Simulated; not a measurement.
**C2H5NSi: single-point calculation**

C2H5NSi, computed with RKS r2SCAN-D4/def2-TZVPP.

The geometry comes from this level: PBE0-D4/def2-TZVP.

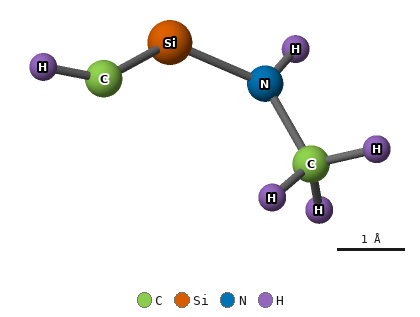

Fig. 1: The structure as given in the input (ball-and-stick view, seen at an oblique angle). Bond lengths as drawn: C–H 1.08 to 1.09 Å, C–N 1.45 Å, C–Si 1.65 Å, H–N 1.01 Å and N–Si 1.69 Å.

The input:
```yaml
crystal:
  periodic: [false, false, false]
  atoms:
    - {symbol: C, position_ang: [-0.561755, 1.412280, -1.437386]}
    - {symbol: Si, position_ang: [-0.589082, 0.934631, 0.138710]}
    - {symbol: C, position_ang: [0.890016, -1.452790, 0.326251]}
    - {symbol: N, position_ang: [0.096142, -0.393013, 0.925347]}
    - {symbol: H, position_ang: [-0.876590, 2.159248, -2.148161]}
    - {symbol: H, position_ang: [1.035129, -1.236947, -0.731101]}
    - {symbol: H, position_ang: [0.390491, -2.422717, 0.410733]}
    - {symbol: H, position_ang: [1.874772, -1.523380, 0.797570]}
    - {symbol: H, position_ang: [-0.067780, -0.495833, 1.912989]}
basis:
  gaussian: {orbitals: def2-TZVPP}
hamiltonian: {xc: r2scan, dispersion: d4}
```

Machine: 2 threads of Arm Neoverse V2, 23 GiB of memory available, shared host.

Launch command:
```bash
dft run in.yaml --threads 2 --pin off --events-out ev --progress --plain --max-ram 4352MiB
```

Output:
```
Functional definition: r2SCAN
  name "r2SCAN"
  cite "Furness, Kaplan, Ning, Perdew & Sun, J. Phys. Chem. Lett. 11, 8208 (2020) doi:10.1021/acs.jpclett.0c02405"
  cite "Furness, Kaplan, Ning, Perdew & Sun, J. Phys. Chem. Lett. 11, 9248 (2020) doi:10.1021/acs.jpclett.0c03077"
  parent r2scan
  parameter k0 = 0.174
  parameter k1 = 0.065
  parameter a1 = 4.9479
  exchange = r2scan_x(k0 = k0, k1 = k1, a1 = a1)
  correlation = r2scan_c
1098 factors; their error is unknown
mean field evaluation 1: about -11494.3101 eV, gradient 9.7e1 eV
mean field evaluation 2: about -11431.3951 eV, gradient 1.5e2 eV
mean field evaluation 4: about -11507.6166 eV, gradient 5.7e1 eV
mean field evaluation 8: about -11518.2097 eV, gradient 5.4e-1 eV
mean field evaluation 16: about -11518.1816 eV, gradient 1.8e-3 eV
mean field -11518.18164139 eV, -423.2853680172 hartree, gradient 9.8e-6 eV, S^2 0.000000; 0 other end points of the search recorded, 0 dependent functions left out
reference -11518.18165291 eV, -423.2853684406 hartree; 19, 19 occupied and 186, 186 virtual orbitals, 1098 factors
Total energy: -11518.22370949 eV, -423.2869139913 hartree
```

Summary:

```csv
quantity,value
outcome,converged
total energy,−11518.2237 eV
mean-field energy,−11518.1817 eV
dispersion energy,−0.0421 eV
SCF solution under orbital rotations,stable
wall time,4 s (CPU time 7.5 s)
peak memory,0.23 GiB
```
